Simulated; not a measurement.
## Single-point calculation, with input and output: RbVF3

The run: single-point calculation of RbVF3 (Pm-3m, 10 atoms in the cell). Method and program: DFT PBEsol, scalar-relativistic, plane waves, PAW, spin-polarised.

The structure derives from an entry of the Crystallography Open Database. It belongs to a series of runs on one base structure; here: volume dafm2: 0.92 V/V0. Figures and captions count atoms from 1; the log counts them from 0 in places.

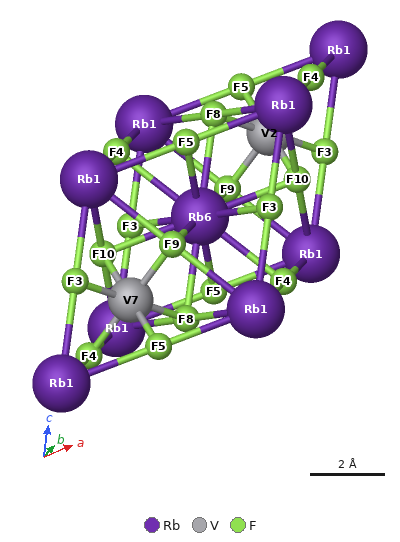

*The structure (ball-and-stick view of the reduced cell, seen slightly off an axis; atoms are numbered from 1 in the order of the input).*

### Results in brief

| quantity | value |
| --- | --- |
| outcome | converged |
| space group (tolerance 0.01 Å) | Pm-3m (221) |
| electrons treated | 86 |
| free energy | −17016.3452 eV |
| Fermi energy | 10.973 eV |
| gap on the k-point mesh | 1.63 eV |
| net moment of the cell | 0.00 μB |
| integrated absolute moment | 5.79 μB |
| pressure | 4.42 GPa |
| largest force (length of the vector) | under 0.001 eV/Å |
| hardware | 1 thread of Arm Neoverse V1, 24 GiB of memory available, shared host |
| wall time | 19 s |
| peak memory | 0.56 GiB |

Semilocal DFT without U tends to delocalise the d electrons of such compounds and to underestimate the gap.

### Input file
```yaml
crystal:
  lattice:
    - [4.0673664712, 0.0, 4.0673664712]
    - [0.0, 4.0673664712, 4.0673664712]
    - [0.0, 0.0, 8.1347329425]
  atoms:
    - { symbol: Rb, position: [0.0, 0.0, 0.0] }
    - { symbol: V, position: [0.5, 0.5, 0.75], spin: 2.0 }
    - { symbol: F, position: [0.5, 0.5, 0.5] }
    - { symbol: F, position: [0.0, 0.5, 0.0] }
    - { symbol: F, position: [0.5, 0.0, 0.0] }
    - { symbol: Rb, position: [0.0, 0.0, 0.5] }
    - { symbol: V, position: [0.5, 0.5, 0.25], spin: -2.0 }
    - { symbol: F, position: [0.5, 0.5, 0.0] }
    - { symbol: F, position: [0.0, 0.5, 0.5] }
    - { symbol: F, position: [0.5, 0.0, 0.5] }
basis:
  ecutwfc: 420
kpoints:
  mp_grid: { grid: [8, 8, 4] }
hamiltonian:
  xc: pbesol
scf:
  occupations: { method: gaussian, width: 0.02 }
output:
  forces: true
  stress: true
  eigenvalues: true
  populations: true
magnetization:
  spin_polarized: true
```

Launch command:
```bash
dft run input.yaml --threads 1 --pin off --max-ram 2560MiB --backend cpu --events-out ev --progress --plain --runs-dir out
```

### Output
```
Engine: dft, aarch64-unknown-linux-gnu
Pseudopotentials: kind: paw
Pseudopotential: Rb, paw, valence charge 9, recommended cutoff 420 eV (normal), Rb.paw
Pseudopotential: V, paw, valence charge 13, recommended cutoff 420 eV (normal), V.paw
Pseudopotential: F, paw, valence charge 7, recommended cutoff 420 eV (normal), F.paw
Functional definition: PBEsol
  exchange = pbesol_x
  correlation = pbesol_c
Crystal: 10 atoms, lattice volume = 134.577 Å³
Basis set: ecut = 420 eV, 2685 PW (Γ), exchange–correlation on 80×80×120 points (8 copies of the dense FFT grid, shifted against one another)
Bands: 55, of which v1, the nominal top of the filled ones, is band 43 counted from 1 (42 counted from 0)
Symmetry: 48 space group operations
Space group: Fm-3m (ITA 225), of the structure as read, at distance tolerance 5.1e-5 Å
Magnetic group: BNS 225.121 (UNI 1623), of the structure as read, at distance tolerance 5.1e-5 Å
k-points: 19 of 256
Non-local potential: Rb, projectors of the file, l = 0: 3, l = 1: 2, l = 2: 2
Non-local potential: V, projectors of the file, l = 0: 3, l = 1: 2, l = 2: 3, l = 3: 1
Non-local potential: F, projectors of the file, l = 0: 2, l = 1: 2, l = 2: 1
PAW form: soft (Blöchl's): semilocal exchange-correlation on the pseudo side does not see the compensation charge
PAW frozen core: Rb, regenerated for the run's functional, and the local potential with it (the file was generated under x = pbe(κ = 0.804, μ = 0.2195149727645171), c = pbe(β = 0.06672455060314922))
PAW frozen core: V, regenerated for the run's functional, and the local potential with it (the file was generated under x = pbe(κ = 0.804, μ = 0.2195149727645171), c = pbe(β = 0.06672455060314922))
PAW frozen core: F, regenerated for the run's functional, and the local potential with it (the file was generated under x = pbe(κ = 0.804, μ = 0.2195149727645171), c = pbe(β = 0.06672455060314922))
PAW one-centre angular grid: Rb, 110 points (default); XC on 64 Gauss nodes
PAW one-centre angular grid: V, 590 points (default); XC on 64 Gauss nodes
PAW one-centre angular grid: F, 110 points (default); XC on 64 Gauss nodes
Initial density: superposition of atomic densities (chi_scale 0.1, normalization cell, long waves kept (reshape's long-wave potential 0.00 eV rms))
Starting moments: Σ|m| = 4 μB on 2 of 10 sites
Starting magnetic order: antiferromagnet; a translation exchanges its spin sublattices: spin-degenerate at every k-point
Initial wavefunctions: pseudopotential atomic-orbital guess
Functional: x = pbesol(κ = 0.804, μ = 0.12345679012345678), c = pbesol(β = 0.046)
SCF iter   1: F=—  HF=-17026.004133 eV  |F-HF|=—  |Δ(HF+E_count)|=         —  Δρ=1.20e-1 (↑1.20e-1 ↓1.20e-1)  dr2=5.66e1  dr2_m=2.98e0  M=0.000 μB ∫|m|=5.887 μB  β_m=0.30  ethr=3.10e-3  ⟨swp⟩=6.2  Hψ=3908  notcnv=0  defer=2
Mixer restart at iter 1: flushing history
preconditioner: auto → Resta (q_TF=auto, 2.532 Å⁻¹)  ε∞=5.4  [insulator: Δε(μ)=0.976 eV  Ē_g=12.369 eV  σ=0.020 eV  W_gap=1.00  n_scr=26 (ndim 8)  ℏωp=26.0 eV  f_vac=0.000  D(μ)=0.00/eV (n_scr^D=0)  ε∞_Penn≈5.4]
spin=Collinear: Resta preconditioning applied to the charge; magnetization (m = ρ↑ − ρ↓) channel mixes plain (no charge-response kernel on spin).
SCF iter   2: F=—  HF=-17018.148247 eV  |F-HF|=—  |Δ(HF+E_count)|=    7.86e0  Δρ=4.68e-2 (↑4.68e-2 ↓4.68e-2)  dr2=8.63e0  dr2_m=9.92e-1  M=0.000 μB ∫|m|=5.815 μB  β_m=0.38  ethr=3.10e-3  ⟨swp⟩=3.9  Hψ=2324  notcnv=0  defer=103
SCF iter   3: F=—  HF=-17016.715799 eV  |F-HF|=—  |Δ(HF+E_count)|=    1.43e0  Δρ=1.80e-2 (↑1.80e-2 ↓1.80e-2)  dr2=1.25e0  dr2_m=1.34e-1  M=0.000 μB ∫|m|=5.782 μB  β_m=0.60  ethr=3.10e-3  ⟨swp⟩=3.1  Hψ=2339  notcnv=0  defer=99
SCF iter   4: F=—  HF=-17016.319601 eV  |F-HF|=—  |Δ(HF+E_count)|=   3.96e-1  Δρ=5.55e-3 (↑5.55e-3 ↓5.55e-3)  dr2=8.79e-2  dr2_m=4.56e-3  M=0.000 μB ∫|m|=5.789 μB  β_m=0.79  ethr=1.45e-3  ⟨swp⟩=3.1  Hψ=2002  notcnv=0  defer=100
SCF iter   5: F=—  HF=-17016.342597 eV  |F-HF|=—  |Δ(HF+E_count)|=   2.30e-2  Δρ=9.33e-4 (↑9.33e-4 ↓9.33e-4)  dr2=3.95e-3  dr2_m=1.03e-5  M=0.000 μB ∫|m|=5.800 μB  β_m=0.89  ethr=1.02e-4  ⟨swp⟩=3.5  Hψ=1931  notcnv=0  defer=95
SCF iter   6: F=—  HF=-17016.344825 eV  |F-HF|=—  |Δ(HF+E_count)|=   2.23e-3  Δρ=3.45e-4 (↑3.45e-4 ↓3.45e-4)  dr2=3.52e-4  dr2_m=3.39e-5  M=0.000 μB ∫|m|=5.804 μB  β_m=0.95  ethr=4.60e-6  ⟨swp⟩=2.0  Hψ=1691  notcnv=0  defer=95
SCF iter   7: F=—  HF=-17016.345030 eV  |F-HF|=—  |Δ(HF+E_count)|=   2.05e-4  Δρ=1.20e-4 (↑1.20e-4 ↓1.20e-4)  dr2=2.89e-5  dr2_m=4.26e-6  M=0.000 μB ∫|m|=5.802 μB  β_m=0.87  ethr=4.10e-7  ⟨swp⟩=2.0  Hψ=1990  notcnv=0  defer=95
SCF iter   8: F=—  HF=-17016.345164 eV  |F-HF|=—  |Δ(HF+E_count)|=   1.33e-4  Δρ=1.64e-5 (↑1.64e-5 ↓1.64e-5)  dr2=7.97e-7  dr2_m=1.26e-7  M=0.000 μB ∫|m|=5.803 μB  β_m=0.93  ethr=3.35e-8  ⟨swp⟩=2.0  Hψ=1862  notcnv=0  defer=95
SCF iter   9: F=—  HF=-17016.345166 eV  |F-HF|=—  |Δ(HF+E_count)|=   2.01e-6  Δρ=4.68e-6 (↑4.68e-6 ↓4.68e-6)  dr2=9.55e-8  dr2_m=3.30e-9  M=0.000 μB ∫|m|=5.803 μB  β_m=0.97  ethr=9.26e-10  ⟨swp⟩=2.0  Hψ=1630  notcnv=0  defer=95
SCF iter  10: F=-17016.345166 eV  HF=-17016.345166 eV  |F-HF|=3.20e-9  |Δ(HF+E_count)|=   2.02e-7  Δρ=1.04e-6 (↑1.04e-6 ↓1.04e-6)  dr2=7.82e-9  dr2_m=9.09e-11  M=0.000 μB ∫|m|=5.803 μB  ethr=1.11e-10  ⟨swp⟩=10.4  Hψ=4955  notcnv=0
SCF 1 converged in 10 iterations: F = -17016.345166 eV  dr2 = 7.82e-9
  greatest PAW one-centre occupation: 1.001 electrons in one spin orbital (limit 2), on the V atom at site 6 (counted from 0), in its partial waves of l = 1
```

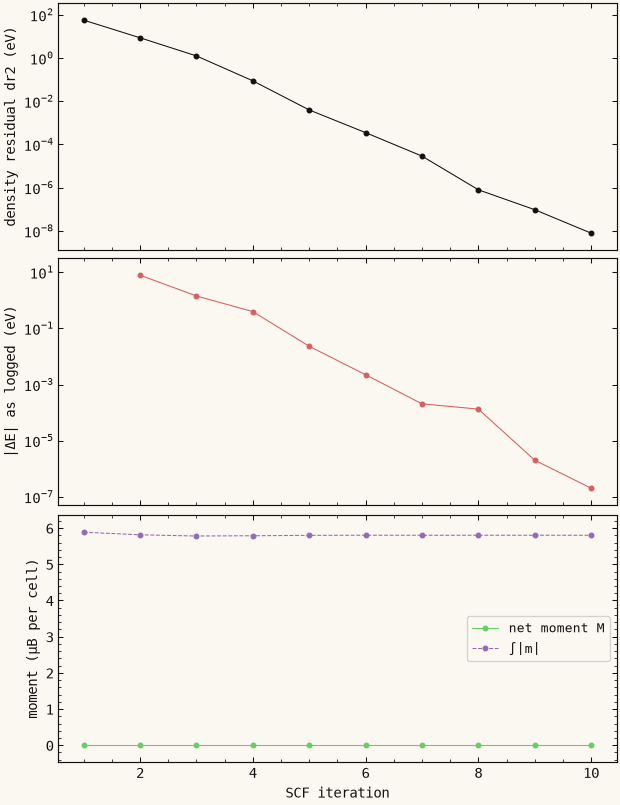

*Convergence of the self-consistent field: density residual dr2, size of the energy change and magnetic moment against the SCF iteration.*

The residual falls at every step. The net moment stays at 0.0 μB per cell.

```
SCF converged after 10 iterations
Magnetization: 0.0000 μB (43.0000 up, 43.0000 down)
Absolute magnetization: 5.7948 μB (∫|ρ↑−ρ↓|, with the PAW one-centre terms)
Spin contamination: 2.8600 ħ² per cell (⟨S²⟩ above its minimum at these occupations)
Per-site moments (μB) at R_I (Å): [(-1.0660116791345184e-16, 1.1863757455143427), (2.11138769238692, 0.8388943346884372), (-5.431931695823827e-17, 0.8388943346884372), (1.4109992958383752e-17, 0.8388943346884372), (1.4749093202065768e-18, 0.8388943346884372), (1.0660116791345191e-16, 1.1863757455143427), (-2.11138769238692, 0.8388943346884372), (3.462442025615242e-17, 0.8388943346884372), (-1.4109992958383746e-17, 0.8388943346884372), (-1.4749093202065682e-18, 0.8388943346884372)]
Free energy (F): -17016.345166 eV
Harris-Foulkes:  -17016.345166 eV  (|F-HF|=3.20e-9)
Internal energy: -17016.345166 eV  (E = F + TS)
E sigma→0 (E₀):  -17016.345166 eV
Fermi energy:    10.972686 eV
--- Per-component energies (eV) ---
  E_band       = -650.090803
  E_kinetic    = 2302.023752
  E_local      = -7105.134575  (includes V_loc(G=0)·N_el)
  E_nonlocal   = 720.894482
  E_hartree    = 2761.795600
  E_xc         = -989.167931
  E_vxc        = -1210.789481  (∫ρ·V_xc dr)
  E_paw        = -8484.122329  (= ΣΔE_a)
  E_vpaw       = -880.684863  (= ΣTr[D̂ρ^β])
  E_aug_tail   = 0.012785  (compensation charges beyond the density's cutoff)
  E_ewald      = -6223.448306
  E_core_change = 0.801356  (= ΣΔE_core)
  E_smearing   = -0.000000  (= −TS)
  E_closure    = 0.000000  (closes the sum)
  Σ components = -17016.345166   (vs F -17016.345166, Δ=0.00e0)
--- Forces (eV/Å), atoms counted from 1 ---
  atom   1  Rb     0.00000000    -0.00000000     0.00000000
  atom   2  V     -0.00000000     0.00000000    -0.00000000
  atom   3  F      0.00000000     0.00000000     0.00000000
  atom   4  F      0.00000000    -0.00000000    -0.00000000
  atom   5  F      0.00000000     0.00000000    -0.00000000
  atom   6  Rb    -0.00000000     0.00000000    -0.00000000
  atom   7  V      0.00000000     0.00000000     0.00000000
  atom   8  F     -0.00000000    -0.00000000    -0.00000000
  atom   9  F     -0.00000000     0.00000000     0.00000000
  atom  10  F     -0.00000000    -0.00000000     0.00000000
  max |Σ_I F_I| component: 2.84e-27 eV/Å
--- Stress (GPa, compression-positive) ---
        4.421584       0.000000      -0.000000
        0.000000       4.421584       0.000000
       -0.000000      -0.000000       4.421584
  P = ⅓ Tr σ = 4.4216 GPa (44.216 kbar)
--- Band table (eV; the first three rows and the last of 38) ---
  k-point 0 ↑: bands = ["-54.4930", "-51.9729", "-28.5807", "-28.5807", "-28.5807", "-26.1060", "-26.1060", "-26.1060", "-17.6795", "-17.4587", "-15.4802", "-15.2204", "-15.2204", "-15.1013", "-15.1013", "-15.1013", "-2.2891", "-2.2891", "-2.2891", "-1.8084", "-1.8084", "-1.8084", "0.9036", "1.9319", "1.9319", "2.4707", "2.4707", "2.4707", "2.9307", "2.9307", "2.9307", "3.5628", "3.5628", "3.5628", "3.9624", "3.9624", "3.9624", "4.1615", "4.1615", "4.1615", "9.8518", "9.8518", "9.8518", "11.7878", "11.7878", "11.9698", "12.8503", "12.8503", "12.8503", "14.0789", "14.0789", "14.4788", "14.4788", "14.6664", "14.6664"]
  k-point 1 ↑: bands = ["-54.4930", "-51.9729", "-28.5808", "-28.5806", "-28.5806", "-26.1065", "-26.1062", "-26.1062", "-17.6287", "-17.4739", "-15.4594", "-15.2047", "-15.2047", "-15.1912", "-15.1195", "-15.1195", "-2.1681", "-2.1681", "-2.0248", "-1.8194", "-1.8194", "-1.6849", "1.1353", "2.0314", "2.0314", "2.1716", "2.4201", "2.4201", "2.6697", "2.9391", "2.9391", "3.3535", "3.3535", "3.4413", "3.6467", "3.8688", "3.8688", "3.9997", "3.9997", "4.0695", "9.9664", "9.9664", "9.9664", "12.0481", "12.0481", "12.7413", "12.7797", "12.7797", "12.7921", "14.0342", "14.0342", "14.6985", "14.6985", "15.0127", "15.3619"]
  k-point 2 ↑: bands = ["-54.4930", "-51.9729", "-28.5808", "-28.5806", "-28.5806", "-26.1069", "-26.1064", "-26.1064", "-17.5333", "-17.5327", "-15.3627", "-15.3576", "-15.1729", "-15.1729", "-15.1538", "-15.1538", "-1.9391", "-1.9391", "-1.9350", "-1.9350", "-1.6343", "-1.6329", "1.5828", "1.6627", "2.2239", "2.2239", "2.2782", "2.2782", "2.5930", "2.7129", "2.9989", "2.9989", "3.0949", "3.0949", "3.8080", "3.8080", "3.8111", "3.8111", "3.8511", "3.8568", "10.0748", "10.0766", "10.0766", "12.3880", "12.3880", "12.7087", "12.7087", "12.7454", "13.7114", "13.7114", "14.2452", "14.4345", "15.8329", "15.8329", "15.8393"]
  k-point 18 ↓: bands = ["-54.4930", "-51.9729", "-28.5809", "-28.5809", "-28.5806", "-26.1066", "-26.1062", "-26.1062", "-17.5191", "-17.5191", "-15.4494", "-15.4414", "-15.1842", "-15.1704", "-15.0869", "-15.0869", "-1.8753", "-1.8748", "-1.8240", "-1.8240", "-1.5778", "-1.5733", "1.4359", "1.4885", "2.1279", "2.1690", "2.3119", "2.3119", "2.4870", "2.4870", "3.1011", "3.2231", "3.3819", "3.3819", "3.4389", "3.4389", "3.5548", "3.5641", "3.9263", "3.9263", "10.0630", "10.0630", "10.1567", "11.9617", "12.1280", "12.8177", "12.8177", "12.8192", "13.5820", "13.9523", "15.1524", "15.1524", "15.6614", "15.8017", "15.9746"]
--- Löwdin populations: 10 sites ---
  site symbol       q [e]    m [muB]
     0     Rb      8.1429    -0.0000
     1      V     11.9549     2.8207
     2      F      7.5818     0.0000
     3      F      7.5818     0.0000
     4      F      7.5818     0.0000
     5     Rb      8.1429    -0.0000
     6      V     11.9549    -2.8207
     7      F      7.5818     0.0000
     8      F      7.5818     0.0000
     9      F      7.5818     0.0000
  spilling = 0.003648 (of n_electrons = 86.000000)
```

### File populations.tsv
```
# site	symbol	l	j	q_up	q_dn
# orbitals = lowdin
# n_electrons = 86.000000
# spilling = 0.003648
0	Rb	0_4S	-	0.974811	0.974811
0	Rb	0_5S	-	0.117364	0.117364
0	Rb	1_4P	-	2.979271	2.979271
1	V	0_3S	-	0.994346	0.994382
1	V	0_4S	-	0.165646	0.150751
1	V	1_3P	-	2.996817	2.996230
1	V	2_3D	-	3.231027	0.425743
2	F	0_2S	-	0.944243	0.944243
2	F	1_2P	-	2.846639	2.846639
3	F	0_2S	-	0.944243	0.944243
3	F	1_2P	-	2.846639	2.846639
4	F	0_2S	-	0.944243	0.944243
4	F	1_2P	-	2.846639	2.846639
5	Rb	0_4S	-	0.974811	0.974811
5	Rb	0_5S	-	0.117364	0.117364
5	Rb	1_4P	-	2.979271	2.979271
6	V	0_3S	-	0.994382	0.994346
6	V	0_4S	-	0.150751	0.165646
6	V	1_3P	-	2.996230	2.996817
6	V	2_3D	-	0.425743	3.231027
7	F	0_2S	-	0.944243	0.944243
7	F	1_2P	-	2.846639	2.846639
8	F	0_2S	-	0.944243	0.944243
8	F	1_2P	-	2.846639	2.846639
9	F	0_2S	-	0.944243	0.944243
9	F	1_2P	-	2.846639	2.846639
```

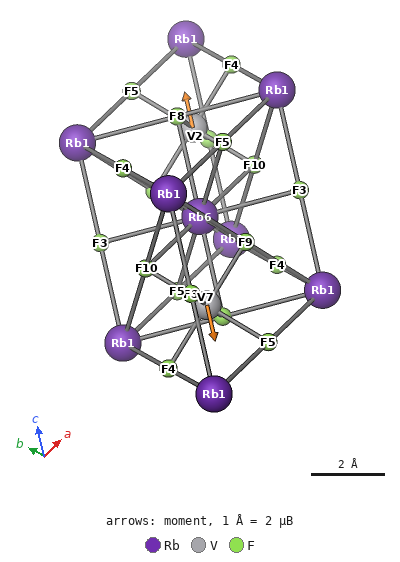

*Magnetic moments of the sites as orange arrows (ball-and-stick view of the reduced cell, seen slightly off an axis; atoms are numbered from 1 in the order of the input); small moments hardly show. The run is collinear, so the axis drawn is arbitrary.*

Site moments: V2 (2.11 μB); V7 (−2.11 μB). They are counted near the atoms and needn't add up to the moment of the cell.

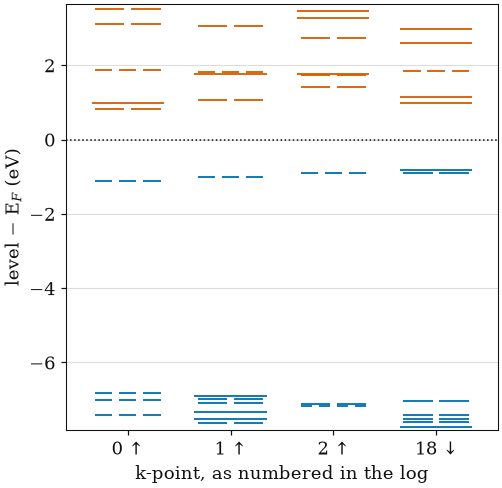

*Kohn–Sham levels near the Fermi level (dotted) at the few k-points that the log prints; levels within 0.02 eV of each other stand side by side.*

Among these points the highest filled and lowest empty levels are 1.63 eV apart, which is the gap on the mesh.
